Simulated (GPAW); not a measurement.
# Momentum dependence of losses in C

C in the hexagonal space group P6₃mc, with a = 2.470 Å and c = 6.790 Å. GPAW computed the loss function with PBE in the random-phase approximation, with local fields, on 18 × 18 × 6 k-points and with Lorentzian lines of 0.20 eV full width. Each curve belongs to one momentum that the fast electron hands over, and is widened by a Gaussian of 0.8 eV, much as a spectrometer would do.

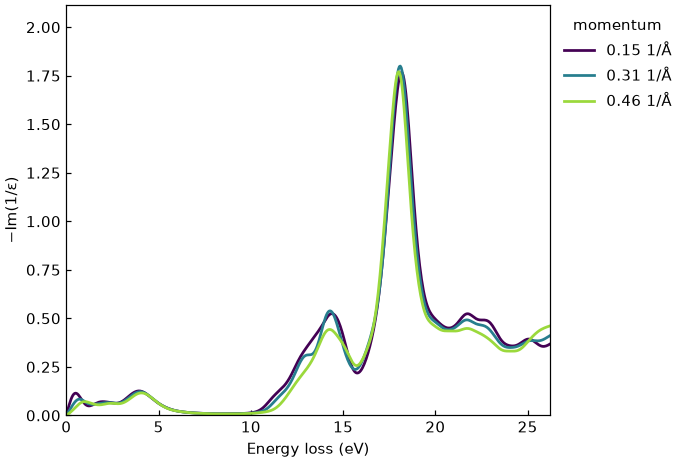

```
momentum (1/Å)  highest point (eV)  its height
          0.15                18.2        1.77
          0.31                18.1        1.80
          0.46                18.0        1.77
```

The highest point hardly moves, staying within 0.2 eV, while its height goes from 1.77 to 1.77. The momentum points along the main axis.

Small ripples in the curves can come from the mesh. The structure is taken as given: this run doesn't tell whether it is the form that the compound takes at room conditions.

Measured cost of this study's runs, whether or not they are used above (GPAW, PBE, C, 4 atoms, cutoff 450 eV), all on 1 thread of Arm Neoverse V1, shared host:

| run | k-mesh | local-field cutoff | wall time |
| --- | --- | --- | --- |
| SCF | 12×12×4 | – | 16 s |
| states at fixed density | 18×18×6 | – | 98 s |
| loss spectrum | 18×18×6 | 50 eV | 32 s |

Each time is that of one step. Some steps read the files of earlier runs, which need not all be listed here.
